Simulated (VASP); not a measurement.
## Run report: CoSi, single-point calculation (part 1 of 2)

CoSi (8 atoms in the cell), computed with Kohn-Sham DFT of a periodic cell, PBE, VASP PAW PBE potentials, minimal, spin-polarised (VASP 6.6.1).

The structure derives from a Materials Project entry. It belongs to a series of runs on one base structure; here: scf = ALGO=Normal IMIX=1 AMIX=0.1 BMIX=1.0 MAXMIX=-45 NELMDL=-5 EDIFF=1e-06 NELM=80 AMIX_MAG=1.6 BMIX_MAG=1.0 empty=6; supercell [1, 1, 4], atoms moved at random by about 0.05 A.

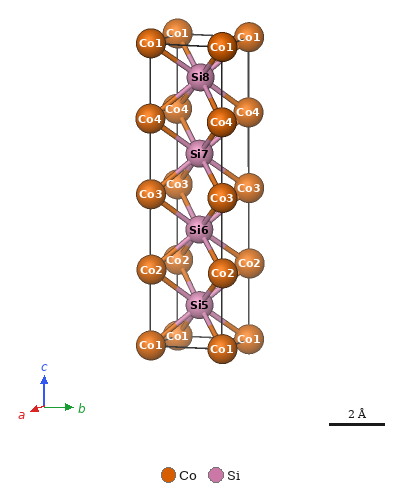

*The input geometry (ball-and-stick view of the cell of the calculation, seen slightly off an axis; atoms are numbered from 1 in the order of the input).*

Near neighbours in the crystal (not all of them lie inside the picture): Co has 8 Si at 2.35 to 2.45 Å; Si has 8 Co at 2.35 to 2.45 Å.

### Key numbers

```tsv
quantity	value
outcome	converged
space group (tolerance 0.01 Å)	P1 (1)
electrons treated	52
free energy	−53.1050 eV
Fermi energy	12.909 eV
gap on the k-point mesh	none (metallic)
net moment of the cell	2.61 μB
pressure	0.75 GPa
largest force (length of the vector)	0.336 eV/Å
hardware	1 thread of Intel Xeon (Granite Rapids), 64 GiB of memory available, shared host
wall time	5.1 min
peak memory	0.29 GiB
```

### INCAR
```
SYSTEM = CoSi
PREC = Accurate ; ENCUT = 500
EDIFF = 1E-6 ; ISMEAR = 0
SIGMA = 0.05 ; LREAL = .FALSE.
LASPH = .TRUE. ; NELM = 80
ALGO = Normal ; ISIF = 2
LWAVE = .FALSE. ; LCHARG = .FALSE.
ISPIN = 2 ; MAGMOM = 2 2 2 2 0 0 0 0
LORBIT = 11 ; LMAXMIX = 4
GGA = PE ; IMIX = 1
AMIX = 0.1 ; BMIX = 1.0
MAXMIX = -45 ; NELMDL = -5
AMIX_MAG = 1.6 ; BMIX_MAG = 1.0
NBANDS = 32
```

### KPOINTS
```
Automatic mesh
0
G
  6 6 2
  0 0 0
```

### POSCAR
```
CoSi
1.0
    2.7813340000      0.0000000000      0.0000000000
    0.0000000000      2.7813340000      0.0000000000
    0.0000000000      0.0000000000     11.1253360000
Co Si
4 4
Direct
    0.0037280000      0.0088620000      0.0008910000
   -0.0140560000      0.0097650000      0.2512040000
   -0.0057920000      0.0062680000      0.5009830000
    0.0031730000      0.0003070000      0.7514740000
    0.4920560000      0.4982430000      0.1237000000
    0.5064590000      0.5004280000      0.3742110000
    0.4915660000      0.4972260000      0.6250220000
    0.4970270000      0.5139580000      0.8777150000
```

Command:
```bash
cat potpaw_PBE.64/Co/POTCAR potpaw_PBE.64/Si/POTCAR > POTCAR
mpirun -np 1 vasp_std > vasp.out
```

### OSZICAR
```
N       E                     dE             d eps       ncg     rms          rms(c)
DAV:   1     0.352370253082E+03    0.35237E+03   -0.21811E+04  5120   0.180E+03
DAV:   2    -0.269978810131E+02   -0.37937E+03   -0.36868E+03  5120   0.390E+02
DAV:   3    -0.571091325033E+02   -0.30111E+02   -0.28470E+02  6024   0.128E+02
DAV:   4    -0.585491746826E+02   -0.14400E+01   -0.14060E+01  6784   0.258E+01
DAV:   5    -0.586099126667E+02   -0.60738E-01   -0.60712E-01  6936   0.483E+00    0.303E+01
DAV:   6    -0.538436023050E+02    0.47663E+01   -0.16207E+01  7592   0.423E+01    0.161E+01
DAV:   7    -0.534823937044E+02    0.36121E+00   -0.25941E+00  7896   0.144E+01    0.123E+01
DAV:   8    -0.534161561372E+02    0.66238E-01   -0.12857E-01  7712   0.382E+00    0.105E+01
DAV:   9    -0.533663031804E+02    0.49853E-01   -0.35640E-02  7736   0.232E+00    0.928E+00
DAV:  10    -0.533155893940E+02    0.50714E-01   -0.86053E-03  7448   0.115E+00    0.826E+00
DAV:  11    -0.532761415310E+02    0.39448E-01   -0.51345E-03  6760   0.606E-01    0.734E+00
DAV:  12    -0.532425963101E+02    0.33545E-01   -0.34945E-03  7256   0.603E-01    0.655E+00
DAV:  13    -0.532161746508E+02    0.26422E-01   -0.25258E-03  7056   0.526E-01    0.584E+00
DAV:  14    -0.531944361780E+02    0.21738E-01   -0.17383E-03  6704   0.335E-01    0.521E+00
DAV:  15    -0.531771335603E+02    0.17303E-01   -0.12554E-03  6192   0.214E-01    0.464E+00
DAV:  16    -0.531630569541E+02    0.14077E-01   -0.97796E-04  6768   0.236E-01    0.415E+00
DAV:  17    -0.531517734577E+02    0.11283E-01   -0.77831E-04  6488   0.220E-01    0.370E+00
DAV:  18    -0.531426512603E+02    0.91222E-02   -0.57506E-04  5968   0.132E-01    0.331E+00
DAV:  19    -0.531353210950E+02    0.73302E-02   -0.44437E-04  5992   0.106E-01    0.295E+00
DAV:  20    -0.531294046420E+02    0.59165E-02   -0.34833E-04  6456   0.116E-01    0.264E+00
DAV:  21    -0.531246478552E+02    0.47568E-02   -0.27106E-04  6016   0.896E-02    0.236E+00
DAV:  22    -0.531208124824E+02    0.38354E-02   -0.21253E-04  5896   0.681E-02    0.211E+00
DAV:  23    -0.531177266827E+02    0.30858E-02   -0.16488E-04  5936   0.599E-02    0.189E+00
DAV:  24    -0.531152411374E+02    0.24855E-02   -0.12936E-04  5920   0.544E-02    0.169E+00
DAV:  25    -0.531132403660E+02    0.20008E-02   -0.10279E-04  5816   0.475E-02    0.151E+00
DAV:  26    -0.531116293806E+02    0.16110E-02   -0.80500E-05  5808   0.394E-02    0.135E+00
DAV:  27    -0.531103327504E+02    0.12966E-02   -0.63503E-05  5848   0.351E-02    0.121E+00
DAV:  28    -0.531092888813E+02    0.10439E-02   -0.50178E-05  5840   0.319E-02    0.108E+00
DAV:  29    -0.531084488464E+02    0.84003E-03   -0.39722E-05  5808   0.280E-02    0.969E-01
DAV:  30    -0.531077727643E+02    0.67608E-03   -0.31405E-05  5824   0.249E-02    0.869E-01
DAV:  31    -0.531072288187E+02    0.54395E-03   -0.24877E-05  5816   0.222E-02    0.778E-01
DAV:  32    -0.531067912241E+02    0.43759E-03   -0.19680E-05  5800   0.199E-02    0.698E-01
DAV:  33    -0.531064392906E+02    0.35193E-03   -0.15612E-05  5600   0.178E-02    0.626E-01
DAV:  34    -0.531061563158E+02    0.28297E-03   -0.12473E-05  5728   0.159E-02    0.561E-01
DAV:  35    -0.531059288814E+02    0.22743E-03   -0.98686E-06  5576   0.143E-02    0.503E-01
DAV:  36    -0.531057461463E+02    0.18274E-03   -0.78495E-06  5512   0.128E-02    0.452E-01
DAV:  37    -0.531055994042E+02    0.14674E-03   -0.62439E-06  5288   0.114E-02    0.405E-01
DAV:  38    -0.531054816242E+02    0.11778E-03   -0.49599E-06  4960   0.102E-02    0.364E-01
DAV:  39    -0.531053871563E+02    0.94468E-04   -0.39944E-06  4792   0.917E-03    0.327E-01
DAV:  40    -0.531053114294E+02    0.75727E-04   -0.31812E-06  4520   0.830E-03    0.294E-01
DAV:  41    -0.531052507925E+02    0.60637E-04   -0.25458E-06  4144   0.752E-03    0.264E-01
DAV:  42    -0.531052022713E+02    0.48521E-04   -0.20970E-06  3968   0.700E-03    0.237E-01
DAV:  43    -0.531051634954E+02    0.38776E-04   -0.16764E-06  3184   0.645E-03    0.213E-01
DAV:  44    -0.531051325437E+02    0.30952E-04   -0.14597E-06  3200   0.627E-03    0.192E-01
DAV:  45    -0.531051078776E+02    0.24666E-04   -0.11877E-06  2824   0.624E-03    0.172E-01
DAV:  46    -0.531050882495E+02    0.19628E-04   -0.10631E-06  2944   0.690E-03    0.155E-01
DAV:  47    -0.531050726620E+02    0.15588E-04   -0.94618E-07  2872   0.813E-03    0.140E-01
DAV:  48    -0.531050603026E+02    0.12359E-04   -0.94756E-07  2744   0.965E-03    0.126E-01
DAV:  49    -0.531050505417E+02    0.97609E-05   -0.94128E-07  2832   0.106E-02    0.113E-01
DAV:  50    -0.531050428558E+02    0.76859E-05   -0.86408E-07  2792   0.102E-02    0.102E-01
DAV:  51    -0.531050368393E+02    0.60165E-05   -0.76716E-07  2776   0.941E-03    0.919E-02
DAV:  52    -0.531050321422E+02    0.46971E-05   -0.65157E-07  2704   0.882E-03    0.828E-02
DAV:  53    -0.531050285010E+02    0.36412E-05   -0.55867E-07  2720   0.876E-03    0.747E-02
DAV:  54    -0.531050256892E+02    0.28118E-05   -0.48167E-07  2704   0.867E-03    0.673E-02
DAV:  55    -0.531050235421E+02    0.21471E-05   -0.40861E-07  2696   0.780E-03    0.607E-02
DAV:  56    -0.531050219162E+02    0.16260E-05   -0.33981E-07  2672   0.662E-03    0.547E-02
DAV:  57    -0.531050207046E+02    0.12116E-05   -0.27020E-07  2664   0.587E-03    0.494E-02
DAV:  58    -0.531050198104E+02    0.89419E-06   -0.22307E-07  2680   0.592E-03
   1 F= -.53105020E+02 E0= -.53101027E+02  d E =-.798556E-02  mag=     2.6105
```

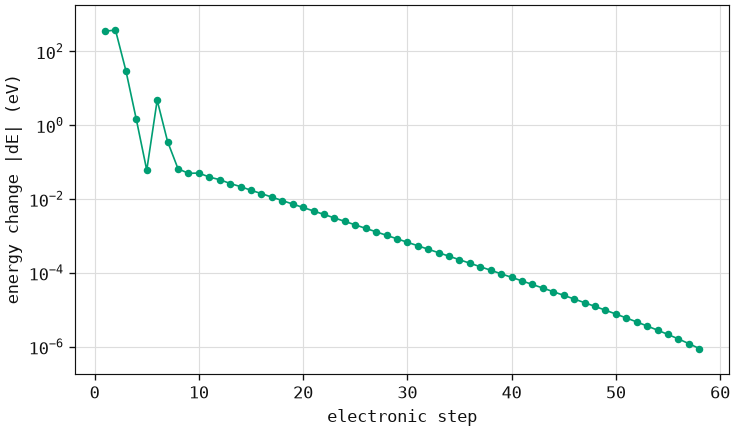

*Convergence of the self-consistent field: energy change |dE| against the electronic step.*

It takes 58 electronic steps. The density is held fixed in the first few steps, and dE rises again when its update begins.

### Parts of OUTCAR
```
SYSTEM = CoSi
   PREC = Accurate
   ENCUT = 500
   EDIFF = 1E-6
   ISMEAR = 0
   LREAL = .FALSE.
   LASPH = .TRUE.
   NELM = 80
   ISIF = 2
   ISPIN = 2
   LORBIT = 11
   GGA = PE
   IMIX = 1
   AMIX = 0.1
   NELMDL = -5
   AMIX_MAG = 1.6

 Found     40 irreducible k-points:

 Following reciprocal coordinates:
            Coordinates               Weight
  0.000000  0.000000  0.000000      1.000000
  0.166667  0.000000  0.000000      2.000000
  0.000000  0.166667  0.000000      2.000000
  0.333333  0.000000  0.000000      2.000000
  0.000000  0.333333  0.000000      2.000000
  0.500000  0.000000  0.000000      1.000000
   k-points           NKPTS =     40   k-points in BZ     NKDIM =     40   number of bands    NBANDS=     32
   number of dos      NEDOS =    301   number of ions     NIONS =      8
   total plane-waves  NPLWV =  33600
   dimension x,y,z NGX =    20 NGY =   20 NGZ =   84
   dimension x,y,z NGXF=    40 NGYF=   40 NGZF=  168
   ions per type =               4   4
   NGX,Y,Z   is equivalent  to a cutoff of  11.95, 11.95, 12.55 a.u.
   NGXF,Y,Z  is equivalent  to a cutoff of  23.91, 23.91, 25.10 a.u.
 SYSTEM =  CoSi
   PREC   = accura    normal or accurate (medium, high low for compatibility)
   ISTART =      0    job   : 0-new  1-cont  2-samecut
   ICHARG =      2    charge: 1-file 2-atom 10-const
   ISPIN  =      2    spin polarized calculation?
   LNONCOLLINEAR =      F non collinear calculations
   LSORBIT =      F    spin-orbit coupling
   LASPH  =      T    aspherical Exc in radial PAW
   ENCUT  =  500.0 eV  36.75 Ry    6.06 a.u.   5.07  5.07 20.28*2*pi/ulx,y,z
   NELM   =     80;   NELMIN=  2; NELMDL= -5     # of ELM steps
   EDIFF  = 0.1E-05   stopping-criterion for ELM
   LREAL  =      F    real-space projection
   EDIFFG = 0.1E-04   stopping-criterion for IOM
   NSW    =      0    number of steps for IOM
   IBRION =     -1    ionic relax: 0-MD 1-quasi-New 2-CG
   NFREE  =      0    steps in history (QN), initial steepest desc. (CG)
   ISIF   =      2    stress and relaxation
   ISYM   =      2    0-nonsym 1-usesym 2-fastsym
   POTIM  = 0.5000    time-step for ionic-motion
   TEBEG  =    0.0;   TEEND  =   0.0 temperature during run
   PSTRESS=    0.0 pullay stress
   NELECT =      52.0000    total number of electrons
   NUPDOWN=      -1.0000    fix difference up-down
   EMIN   =  10.00;   EMAX   =-10.00  energy-range for DOS
   EFERMI =   0.00;   METHOD = LEGACY
   ISMEAR =     0;   SIGMA  =   0.05  broadening in eV -4-tet -1-fermi 0-gaus
   EFERMI_NEDOS =   21; number of points for ismear=-14 and -15
   IALGO  =     38    algorithm
   IMIX   =      1    mixing-type and parameters
     AMIX     =   0.10;   BMIX     =  1.00
     AMIX_MAG =   1.60;   BMIX_MAG =  1.00
  volume/ion in A,a.u.               =      10.76        72.60
  Fermi-wavevector in a.u.,A,eV,Ry     =   1.384000  2.615381 26.061367  1.915456
  Thomas-Fermi vector in A             =   2.508545
   LORBIT       =     11    0 simple, 1 ext, 2 COOP (PROOUT), +10 PAW based schemes
   GGA     = PE    functional components
   LHFCALC =     F    Hartree Fock is set to
   AEXX    =    0.0000 exact exchange contribution
   IVDW    =     0    specifies the selected vdW correction
   LEPSILON=     F    determine dielectric tensor
   LRPA    =     F    only Hartree local field effects (RPA)
 spin polarized calculation
 Gauss-broadening in eV      SIGMA  =   0.05
  energy-cutoff  :      500.00
  volume of cell :       86.06
 maximum number of plane-waves:      2208

 number of electron      51.9999998 magnetization       2.6105459

 Free energy of the ion-electron system (eV)
  ---------------------------------------------------
  ext. energy  EPLUGINS =         0.00000000
  ---------------------------------------------------
  free energy    TOTEN  =       -53.10501981 eV

  energy without entropy =      -53.09703425  energy(sigma->0) =      -53.10102703

 E-fermi :  12.9086     XC(G=0): -12.9424     alpha+bet :-20.0870

 val. band max:       12.9061911903   @ k =   0.3333   0.0000   0.5000
 cond. band min:      12.9089970832   @ k =   0.0000   0.3333   0.5000
 fundamental gap:      0.0028058929
 Fermi energy:        12.9085769831

 spin component 1

 k-point     1 :       0.0000    0.0000    0.0000
  band No.  band energies     occupation
      1      -1.4153      1.00000
      2      -0.2697      1.00000
      3      -0.1916      1.00000
      4       2.4645      1.00000
      5       3.9951      1.00000
      6       7.5143      1.00000
      7       7.5554      1.00000
      8       8.6257      1.00000
      9       8.6367      1.00000
     10       8.9703      1.00000
     11       8.9791      1.00000
     12       9.3518      1.00000
     13       9.9858      1.00000
     14       9.9879      1.00000
     15      10.4998      1.00000
     16      10.5022      1.00000
     17      10.5153      1.00000
     18      10.5163      1.00000
     19      11.2164      1.00000
     20      11.2186      1.00000
     21      11.2246      1.00000
     22      11.2960      1.00000
     23      11.3005      1.00000
     24      11.3748      1.00000
     25      11.9756      1.00000
     26      12.4297      1.00000
     27      12.4786      1.00000
     28      15.8256      0.00000
     29      15.8295      0.00000
     30      15.8327      0.00000
     31      17.5367      0.00000
     32      17.5400      0.00000

 k-point     2 :       0.1667    0.0000    0.0000
  band No.  band energies     occupation
      1      -0.8840      1.00000
      2       0.2327      1.00000
      3       0.3095      1.00000
      4       2.8130      1.00000
      5       4.5259      1.00000
      6       7.7920      1.00000
      7       7.8312      1.00000
      8       8.2892      1.00000
      9       8.7371      1.00000
     10       8.7511      1.00000
     11       8.7929      1.00000
     12       9.4579      1.00000
     13       9.5602      1.00000
     14      10.0802      1.00000
     15      10.0941      1.00000
     16      10.0977      1.00000
     17      10.5516      1.00000
     18      10.5679      1.00000
     19      10.8264      1.00000
     20      10.8337      1.00000
     21      11.0134      1.00000
     22      11.0201      1.00000
     23      11.1099      1.00000
     24      11.2582      1.00000
     25      11.9453      1.00000
     26      12.7821      0.99983
     27      12.8183      0.99466
     28      13.4862      0.00000
     29      14.9671      0.00000
     30      15.0315      0.00000
     31      16.6787      0.00000
     32      16.6829      0.00000

 k-point     3 :       0.0000    0.1667    0.0000
  band No.  band energies     occupation
      1      -0.8840      1.00000
      2       0.2327      1.00000
      3       0.3096      1.00000
      4       2.8129      1.00000
      5       4.5259      1.00000
      6       7.7921      1.00000
      7       7.8315      1.00000
      8       8.2884      1.00000
      9       8.7370      1.00000
     10       8.7513      1.00000
     11       8.7938      1.00000
     12       9.4577      1.00000
     13       9.5587      1.00000
     14      10.0818      1.00000
     15      10.0914      1.00000
     16      10.0976      1.00000
     17      10.5533      1.00000
     18      10.5684      1.00000
     19      10.8273      1.00000
     20      10.8339      1.00000
     21      11.0132      1.00000
     22      11.0198      1.00000
     23      11.1101      1.00000
     24      11.2575      1.00000
     25      11.9455      1.00000
     26      12.7839      0.99979
     27      12.8190      0.99437
     28      13.4833      0.00000
     29      14.9673      0.00000
     30      15.0303      0.00000
     31      16.6785      0.00000
     32      16.6868      0.00000
```
